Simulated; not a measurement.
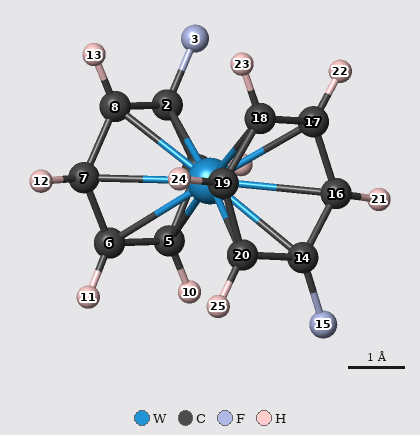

The starting structure (ball-and-stick view, seen at a tilt; atoms are numbered from 1 in the order of the input). Sticks mark near contacts. Bond lengths as drawn: C–C 1.41 to 1.44 Å, C–F 1.35 Å, C–H 1.09 Å and C–W 2.26 to 2.32 Å.

**Run report: C₁₂H₁₀F₂W, geometry relaxation (part 1 of 2)**

- system: C₁₂H₁₀F₂W (W(C6H5F)2), multiplicity 3
- method: UKS r2SCAN-D4/def2-SVP

The geometry: r2SCAN-D4/def2-SVP start. Figures and captions count atoms from 1; the log counts them from 0 in places.

**Input**
```yaml
crystal:
  periodic: [false, false, false]
  atoms:
    - {symbol: W, position_ang: [0.008847, -0.001016, 0.000014]}
    - {symbol: C, position_ang: [-0.485129, 1.305673, 1.841496]}
    - {symbol: F, position_ang: [-0.963241, 2.564631, 1.840053]}
    - {symbol: C, position_ang: [-1.405187, 0.239109, 1.788365]}
    - {symbol: C, position_ang: [-0.902269, -1.108720, 1.762042]}
    - {symbol: C, position_ang: [0.505814, -1.314282, 1.844384]}
    - {symbol: C, position_ang: [1.415020, -0.227582, 1.788562]}
    - {symbol: C, position_ang: [0.919791, 1.123743, 1.735869]}
    - {symbol: H, position_ang: [-2.476936, 0.453358, 1.786142]}
    - {symbol: H, position_ang: [-1.591546, -1.956299, 1.774111]}
    - {symbol: H, position_ang: [0.896471, -2.335655, 1.808111]}
    - {symbol: H, position_ang: [2.492652, -0.412756, 1.775396]}
    - {symbol: H, position_ang: [1.586404, 1.989223, 1.768090]}
    - {symbol: C, position_ang: [-0.743678, -1.174325, -1.843707]}
    - {symbol: F, position_ang: [-1.477068, -2.303812, -1.844269]}
    - {symbol: C, position_ang: [-1.417740, 0.062604, -1.793332]}
    - {symbol: C, position_ang: [-0.641429, 1.273711, -1.764776]}
    - {symbol: C, position_ang: [0.778559, 1.177013, -1.842076]}
    - {symbol: C, position_ang: [1.437399, -0.077263, -1.783518]}
    - {symbol: C, position_ang: [0.667579, -1.293391, -1.733098]}
    - {symbol: H, position_ang: [-2.510562, 0.079670, -1.794927]}
    - {symbol: H, position_ang: [-1.135963, 2.247808, -1.778991]}
    - {symbol: H, position_ang: [1.376123, 2.092769, -1.804143]}
    - {symbol: H, position_ang: [2.529774, -0.123984, -1.766559]}
    - {symbol: H, position_ang: [1.136314, -2.280228, -1.763247]}
basis:
  gaussian: {orbitals: def2-SVP}
magnetization: {spin_polarized: true, initial_magnetization: 2}
hamiltonian: {xc: r2scan, dispersion: d4}
scf: {lower_state_search: "off"}
output: {orbitals: {seedname: orbitals}}
relax: {f_tol: 0.03, max_steps: 70}
```

Run on 4 threads of Arm Neoverse V2, 23 GiB of memory available, shared host.

Launched with:
```bash
dft run in.yaml --threads 4 --pin off --events-out ev --progress --plain --max-ram 6963MiB
```

**The program's output**
```
Functional definition: r2SCAN
  name "r2SCAN"
  cite "Furness, Kaplan, Ning, Perdew & Sun, J. Phys. Chem. Lett. 11, 8208 (2020) doi:10.1021/acs.jpclett.0c02405"
  cite "Furness, Kaplan, Ning, Perdew & Sun, J. Phys. Chem. Lett. 11, 9248 (2020) doi:10.1021/acs.jpclett.0c03077"
  parent r2scan
  parameter k0 = 0.174
  parameter k1 = 0.065
  parameter a1 = 4.9479
  exchange = r2scan_x(k0 = k0, k1 = k1, a1 = a1)
  correlation = r2scan_c
these checks for a lower state are left out or cut short: stability, starts, cluster_reference, orbital_swaps, neighbouring_geometries, increment
3079 factors; their error is unknown
mean field evaluation 1: about -19822.4779 eV, gradient 6.2e1 eV
mean field evaluation 2: about -19753.0594 eV, gradient 1.3e2 eV
mean field evaluation 4: about -19842.0876 eV, gradient 1.3e1 eV
mean field evaluation 8: about -19842.8494 eV, gradient 2.8e-1 eV
mean field evaluation 16: about -19842.6752 eV, gradient 1.8e-2 eV
mean field evaluation 32: about -19842.6751 eV, gradient 1.4e-2 eV
mean field -19842.67517460 eV, -729.2048628184 hartree, gradient 2.3e-6 eV, S^2 2.012455; 0 other end points of the search recorded, 0 dependent functions left out
the calculation of the forces begins
reference -19842.67519608 eV, -729.2048636076 hartree; 58, 56 occupied and 220, 222 virtual orbitals, 3079 factors
relax step   1: F+E_penalty+E_count = -19842.94332187 eV  Δ(F+E_penalty+E_count) = +0.000e0 eV  max|allowed force component| = 1.362e0 eV/Å  Δτ_max = 0.0000 Å  (100 SCF iters, accepted)
these checks for a lower state are left out or cut short: stability, starts, cluster_reference, orbital_swaps, neighbouring_geometries, increment
3079 factors; their error is unknown
mean field -19842.84447522 eV, -729.2110845011 hartree, gradient 3.9e-6 eV, S^2 2.012458; 0 other end points of the search recorded, 0 dependent functions left out
[... from here on the field's lines of each further geometry are left out, up to the last ...]
relax step   2: F+E_penalty+E_count = -19843.11336295 eV  Δ(F+E_penalty+E_count) = -1.700e-1 eV  max|allowed force component| = 4.952e-1 eV/Å  Δτ_max = 0.1126 Å  (41 SCF iters, accepted)
relax step   3: F+E_penalty+E_count = -19843.15691709 eV  Δ(F+E_penalty+E_count) = -4.355e-2 eV  max|allowed force component| = 2.265e-1 eV/Å  Δτ_max = 0.0800 Å  (35 SCF iters, accepted)
relax step   4: F+E_penalty+E_count = -19843.18137757 eV  Δ(F+E_penalty+E_count) = -2.446e-2 eV  max|allowed force component| = 3.463e-1 eV/Å  Δτ_max = 0.0818 Å  (41 SCF iters, accepted)
relax step   5: F+E_penalty+E_count = -19843.19496227 eV  Δ(F+E_penalty+E_count) = -1.358e-2 eV  max|allowed force component| = 3.929e-1 eV/Å  Δτ_max = 0.1568 Å  (37 SCF iters, accepted)
relax step   6: F+E_penalty+E_count = -19843.20974484 eV  Δ(F+E_penalty+E_count) = -1.478e-2 eV  max|allowed force component| = 2.139e-1 eV/Å  Δτ_max = 0.0293 Å  (32 SCF iters, accepted)
relax step   7: F+E_penalty+E_count = -19843.21781276 eV  Δ(F+E_penalty+E_count) = -8.068e-3 eV  max|allowed force component| = 9.940e-2 eV/Å  Δτ_max = 0.0411 Å  (34 SCF iters, accepted)
relax step   8: F+E_penalty+E_count = -19843.22500752 eV  Δ(F+E_penalty+E_count) = -7.195e-3 eV  max|allowed force component| = 7.462e-2 eV/Å  Δτ_max = 0.0922 Å  (32 SCF iters, accepted)
relax step   9: F+E_penalty+E_count = -19843.22814233 eV  Δ(F+E_penalty+E_count) = -3.135e-3 eV  max|allowed force component| = 1.124e-1 eV/Å  Δτ_max = 0.1443 Å  (31 SCF iters, accepted)
relax step  10: F+E_penalty+E_count = -19843.23103624 eV  Δ(F+E_penalty+E_count) = -2.894e-3 eV  max|allowed force component| = 7.187e-2 eV/Å  Δτ_max = 0.0098 Å  (36 SCF iters, accepted)
relax step  11: F+E_penalty+E_count = -19843.23145230 eV  Δ(F+E_penalty+E_count) = -4.161e-4 eV  max|allowed force component| = 8.086e-2 eV/Å  Δτ_max = 0.0064 Å  (33 SCF iters, accepted)
relax step  12: F+E_penalty+E_count = -19843.23318565 eV  Δ(F+E_penalty+E_count) = -1.733e-3 eV  max|allowed force component| = 5.893e-2 eV/Å  Δτ_max = 0.0522 Å  (31 SCF iters, accepted)
the calculation of the forces begins
reference -19842.96554806 eV, -729.2155338462 hartree; 58, 56 occupied and 220, 222 virtual orbitals, 3079 factors
relax step  13: F+E_penalty+E_count = -19843.23392928 eV  Δ(F+E_penalty+E_count) = -7.436e-4 eV  max|allowed force component| = 3.194e-2 eV/Å  Δτ_max = 0.0853 Å  (30 SCF iters, accepted)
these checks for a lower state are left out or cut short: stability, starts, cluster_reference, orbital_swaps, neighbouring_geometries, increment
3079 factors; their error is unknown
mean field evaluation 160: about -19842.9657 eV, gradient 4.4e-6 eV
mean field -19842.96567556 eV, -729.2155385317 hartree, gradient 4.4e-6 eV, S^2 2.012932; 0 other end points of the search recorded, 0 dependent functions left out
the calculation of the forces begins
reference -19842.96569653 eV, -729.2155393022 hartree; 58, 56 occupied and 220, 222 virtual orbitals, 3079 factors
relax step  14: F+E_penalty+E_count = -19843.23418933 eV  Δ(F+E_penalty+E_count) = -2.600e-4 eV  max|allowed force component| = 2.013e-2 eV/Å  Δτ_max = 0.0076 Å  (28 SCF iters, accepted)
```

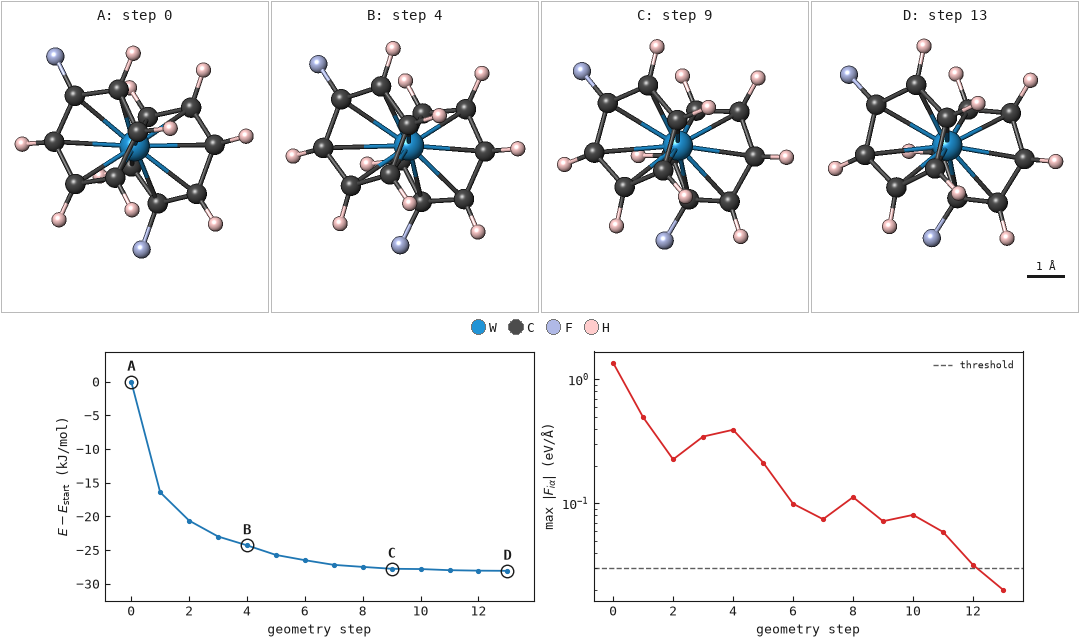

Frames of the relaxation (ball-and-stick view, seen at a tilt) above the curves, on which the letters mark them (the first geometry is step 0 here and step 1 in the log).

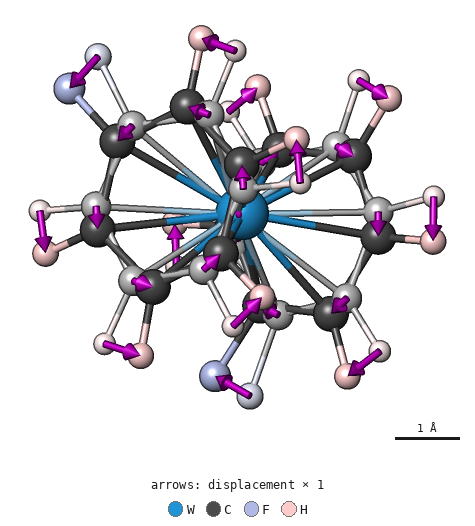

Start (faint) and end (solid) with the displacements as pink arrows, at true length (ball-and-stick view, seen at a tilt). The two geometries are laid on each other by the best rigid fit. The largest moves after the best rigid fit, 0.74 Å, are those of F3 and F15. Largest moves by element: F 0.74 Å, H 0.71 Å, C 0.41 Å, W 0.09 Å. Distances before and after: W1–C16 2.292 → 2.359 Å, W1–C19 2.286 → 2.239 Å, W1–C20 2.260 → 2.301 Å, W1–C18 2.318 → 2.279 Å. Among the angles that change: W1–C20–H25 131.5° → 126.9°, W1–C17–H22 129.8° → 126.1°, W1–C20–C19 72.5° → 69.0°. The energy falls by 28.1 kJ/mol in 13 geometry steps. Largest force component: 1.4 eV/Å at the start, 0.02 eV/Å at the end. (Atoms are counted from 1 in the order of the input.)

```
Total energy: -19843.23421029 eV, -729.2254070010 hartree
Atom 0 at     0.098138    -0.009538     0.000296 Å, force    -0.020134    -0.005387    -0.003643 eV/Å
Atom 1 at    -0.826003     1.141296     1.815493 Å, force    -0.016328    -0.013752    -0.005065 eV/Å
Atom 2 at    -1.622734     2.221422     1.789683 Å, force     0.010182    -0.008648    -0.000095 eV/Å
Atom 3 at    -1.426713    -0.139146     1.794338 Å, force     0.007640     0.012204     0.007095 eV/Å
Atom 4 at    -0.551808    -1.305015     1.757937 Å, force    -0.002284     0.003675    -0.002348 eV/Å
Atom 5 at     0.859161    -1.143615     1.825320 Å, force     0.009925    -0.001791     0.004708 eV/Å
Atom 6 at     1.439724     0.164351     1.782140 Å, force    -0.003600     0.000919     0.004872 eV/Å
Atom 7 at     0.574236     1.339707     1.801387 Å, force     0.011917    -0.002369    -0.002913 eV/Å
Atom 8 at    -2.511619    -0.229788     1.732220 Å, force     0.008480    -0.000042    -0.001649 eV/Å
Atom 9 at    -0.990444    -2.302600     1.695507 Å, force     0.003729     0.003745    -0.000711 eV/Å
Atom 10 at     1.507194    -2.023181     1.792150 Å, force    -0.004857     0.005267     0.003921 eV/Å
Atom 11 at     2.523706     0.291435     1.770168 Å, force    -0.006101    -0.000654     0.001390 eV/Å
Atom 12 at     0.978659     2.352519     1.772069 Å, force    -0.003186    -0.005354     0.001272 eV/Å
Atom 13 at    -1.042792    -0.941356    -1.817458 Å, force    -0.006649     0.002539    -0.001616 eV/Å
Atom 14 at    -2.049090    -1.829839    -1.794939 Å, force     0.015385     0.013447     0.002813 eV/Å
Atom 15 at    -1.359606     0.436553    -1.799984 Å, force     0.009852    -0.003299    -0.004328 eV/Å
Atom 16 at    -0.257897     1.391107    -1.758637 Å, force    -0.001543     0.001314     0.000031 eV/Å
Atom 17 at     1.087921     0.935221    -1.822093 Å, force     0.002622     0.000141    -0.004883 eV/Å
Atom 18 at     1.378792    -0.465537    -1.779310 Å, force    -0.007827     0.007381     0.005039 eV/Å
Atom 19 at     0.284512    -1.430974    -1.799281 Å, force    -0.002576    -0.007412     0.001275 eV/Å
Atom 20 at    -2.400673     0.755159    -1.740356 Å, force     0.003913    -0.003235    -0.000479 eV/Å
Atom 21 at    -0.475725     2.458933    -1.696933 Å, force     0.001921    -0.005246    -0.000638 eV/Å
Atom 22 at     1.906827     1.658278    -1.787237 Å, force    -0.004997    -0.004404    -0.003569 eV/Å
Atom 23 at     2.411400    -0.818826    -1.764414 Å, force    -0.005908     0.001501     0.000408 eV/Å
Atom 24 at     0.464832    -2.506566    -1.768074 Å, force     0.000425     0.009459    -0.000885 eV/Å
Dipole moment:     0.380249    -0.040661     0.001465 e Å
Checks for a lower state left out: stability, starts, cluster_reference, orbital_swaps, neighbouring_geometries, increment
```

**Trajectory as extended XYZ (Å, eV, eV/Å), 14 frames, from step=1 to step=14**
```
25
Properties=species:S:1:pos:R:3:forces:R:3 step=1 energy=-19842.94332
W     0.0088   -0.0010    0.0000    0.4932  -0.1124  -0.1570
C    -0.4851    1.3057    1.8415    1.1089   0.9308   0.0431
F    -0.9632    2.5646    1.8401   -0.0670  -0.0588  -0.0122
C    -1.4052    0.2391    1.7884   -1.0910  -0.1139  -0.0152
C    -0.9023   -1.1087    1.7620    0.7797  -0.4053   0.3261
C     0.5058   -1.3143    1.8444   -0.8992  -0.7695  -0.1729
C     1.4150   -0.2276    1.7886    0.9973   0.0827  -0.1636
C     0.9198    1.1237    1.7359   -0.9802   0.5821   0.5630
H    -2.4769    0.4534    1.7861    0.0828  -0.0012  -0.0463
H    -1.5915   -1.9563    1.7741    0.0359   0.0277  -0.1158
H     0.8965   -2.3357    1.8081   -0.0284   0.0265   0.0049
H     2.4927   -0.4128    1.7754   -0.0935   0.0225  -0.0672
H     1.5864    1.9892    1.7681   -0.0671  -0.0238  -0.1352
C    -0.7437   -1.1743   -1.8437    0.9869  -1.3618   0.0021
F    -1.4771   -2.3038   -1.8443   -0.1256  -0.0196   0.0407
C    -1.4177    0.0626   -1.7933   -0.9368   0.9355   0.0718
C    -0.6414    1.2737   -1.7648    0.5558  -0.0992  -0.3905
C     0.7786    1.1770   -1.8421   -0.7244   1.3178   0.1825
C     1.4374   -0.0773   -1.7835    0.8677  -0.8940   0.2421
C     0.6676   -1.2934   -1.7331   -0.8010  -0.0165  -0.6030
H    -2.5106    0.0797   -1.7949    0.0784  -0.0077   0.0648
H    -1.1360    2.2478   -1.7790    0.0188  -0.0307   0.1136
H     1.3761    2.0928   -1.8041   -0.0452  -0.0302   0.0053
H     2.5298   -0.1240   -1.7666   -0.0950  -0.0121   0.0836
H     1.1363   -2.2802   -1.7632   -0.0511   0.0310   0.1355
25
Properties=species:S:1:pos:R:3:forces:R:3 step=2 energy=-19843.11336
W     0.0342   -0.0048   -0.0061    0.2389  -0.0463  -0.0473
C    -0.5144    1.3184    1.8436    0.4714   0.3024  -0.1849
F    -1.0226    2.5652    1.8201    0.0140  -0.1114   0.0241
C    -1.4175    0.2213    1.7707   -0.4952  -0.1563   0.1270
C    -0.8673   -1.1205    1.7691    0.2553  -0.0898  -0.0262
C     0.5386   -1.3099    1.8155   -0.3899  -0.3233  -0.0596
C     1.4319   -0.1910    1.7681    0.3933   0.1868  -0.1378
C     0.8859    1.1573    1.7760   -0.3513   0.1511   0.1530
H    -2.4925    0.4093    1.7241    0.0728  -0.0318   0.0254
H    -1.5369   -1.9839    1.7118    0.0319   0.0720   0.0128
H     0.9440   -2.3238    1.7536   -0.0107   0.0284   0.0387
H     2.5117   -0.3471    1.7025   -0.0817   0.0482   0.0579
H     1.5295    2.0410    1.7488   -0.0389  -0.0603  -0.0049
C    -0.7746   -1.1827   -1.8431    0.4573  -0.4811   0.2071
F    -1.5369   -2.2944   -1.8016    0.0418   0.1100  -0.0397
C    -1.4252    0.0866   -1.7768   -0.4376   0.4057  -0.1096
C    -0.6068    1.2767   -1.7878    0.2445  -0.0658   0.0606
C     0.8103    1.1685   -1.8162   -0.3387   0.4891   0.0481
C     1.4465   -0.1204   -1.7640    0.3396  -0.3880   0.1528
C     0.6307   -1.3179   -1.7826   -0.3697   0.0103  -0.1124
H    -2.5159    0.1318   -1.7198    0.0995   0.0122  -0.0398
H    -1.0808    2.2614   -1.7329    0.0183  -0.0669  -0.0129
H     1.4193    2.0738   -1.7422   -0.0235  -0.0364  -0.0599
H     2.5344   -0.1976   -1.6815   -0.1120  -0.0239  -0.0745
H     1.0743   -2.3174   -1.7493   -0.0293   0.0649   0.0019
25
Properties=species:S:1:pos:R:3:forces:R:3 step=3 energy=-19843.15692
W     0.0579   -0.0070   -0.0061    0.2265  -0.0474   0.0236
C    -0.5428    1.3127    1.8279   -0.0632  -0.0967  -0.0700
F    -1.0798    2.5464    1.8136    0.0297  -0.0954  -0.0155
C    -1.4292    0.1880    1.7758   -0.0376  -0.0262   0.1345
C    -0.8381   -1.1410    1.7668   -0.0398   0.1129  -0.0610
C     0.5663   -1.3055    1.8068    0.0416  -0.0136   0.0851
C     1.4419   -0.1573    1.7695   -0.0832   0.0828  -0.1244
C     0.8544    1.1797    1.8000    0.0470  -0.0202   0.0419
H    -2.5078    0.3475    1.7355    0.0473  -0.0238  -0.0038
H    -1.4897   -2.0175    1.7073    0.0181   0.0509  -0.0009
H     0.9917   -2.3119    1.7662    0.0051   0.0338  -0.0080
H     2.5264   -0.2817    1.7362   -0.0672   0.0274   0.0230
H     1.4770    2.0777    1.7698   -0.0134  -0.0443   0.0068
C    -0.7986   -1.1722   -1.8207   -0.0660   0.1196   0.0834
F    -1.5871   -2.2651   -1.7925    0.0843   0.1331   0.0059
C    -1.4272    0.1234   -1.7783   -0.0768  -0.0557  -0.1365
C    -0.5734    1.2900   -1.7829    0.0113  -0.0605   0.0494
C     0.8366    1.1589   -1.8104    0.0403  -0.0323  -0.0893
C     1.4492   -0.1574   -1.7641   -0.0426   0.0506   0.1113
C     0.5971   -1.3333   -1.7986   -0.0259  -0.0429  -0.0336
H    -2.5156    0.1973   -1.7340    0.0699   0.0032  -0.0019
H    -1.0270    2.2842   -1.7299    0.0123  -0.0494   0.0029
H     1.4646    2.0531   -1.7719   -0.0103  -0.0521   0.0088
H     2.5360   -0.2663   -1.7225   -0.0986  -0.0014  -0.0266
H     1.0173   -2.3424   -1.7635   -0.0089   0.0475  -0.0052
25
Properties=species:S:1:pos:R:3:forces:R:3 step=4 energy=-19843.18138
W     0.0944   -0.0131   -0.0052    0.1171  -0.0067   0.0412
C    -0.5791    1.2949    1.8142   -0.2759  -0.2495  -0.0498
F    -1.1495    2.5122    1.7878    0.0369  -0.0607  -0.0087
C    -1.4377    0.1459    1.7814    0.1296   0.0887   0.1170
C    -0.8052   -1.1622    1.7619   -0.1210   0.1398  -0.0890
C     0.6012   -1.2926    1.8198    0.2046   0.0736   0.0634
C     1.4466   -0.1175    1.7739   -0.2334  -0.0287  -0.0879
C     0.8198    1.2009    1.8186    0.2019   0.0119  -0.0113
H    -2.5193    0.2732    1.7281    0.0292  -0.0114  -0.0093
H    -1.4339   -2.0537    1.6916    0.0170   0.0151   0.0035
H     1.0541   -2.2869    1.7828    0.0042   0.0267  -0.0001
H     2.5344   -0.2076    1.7668   -0.0427   0.0053   0.0165
H     1.4181    2.1146    1.7878   -0.0091  -0.0220   0.0151
C    -0.8303   -1.1471   -1.8038   -0.2644   0.3463   0.0376
F    -1.6478   -2.2164   -1.7682    0.0803   0.0878   0.0044
C    -1.4265    0.1656   -1.7822    0.0619  -0.2534  -0.1234
C    -0.5359    1.3035   -1.7777   -0.0616  -0.0235   0.0876
C     0.8681    1.1389   -1.8233    0.1739  -0.1945  -0.0751
C     1.4452   -0.1962   -1.7693   -0.1589   0.2284   0.0742
C     0.5579   -1.3465   -1.8148    0.1300  -0.1500   0.0107
H    -2.5107    0.2710   -1.7292    0.0347   0.0013   0.0094
H    -0.9631    2.3082   -1.7137    0.0156  -0.0213  -0.0008
H     1.5205    2.0151   -1.7902   -0.0071  -0.0354   0.0052
H     2.5280   -0.3380   -1.7572   -0.0568   0.0058  -0.0144
H     0.9506   -2.3661   -1.7797   -0.0062   0.0266  -0.0160
```

The r2SCAN-D4/def2-SVP relaxation behind this (25 atoms in its input) took 5.7 min on 4 threads of Arm Neoverse V2. The machine was shared with other jobs. The program was a development build.
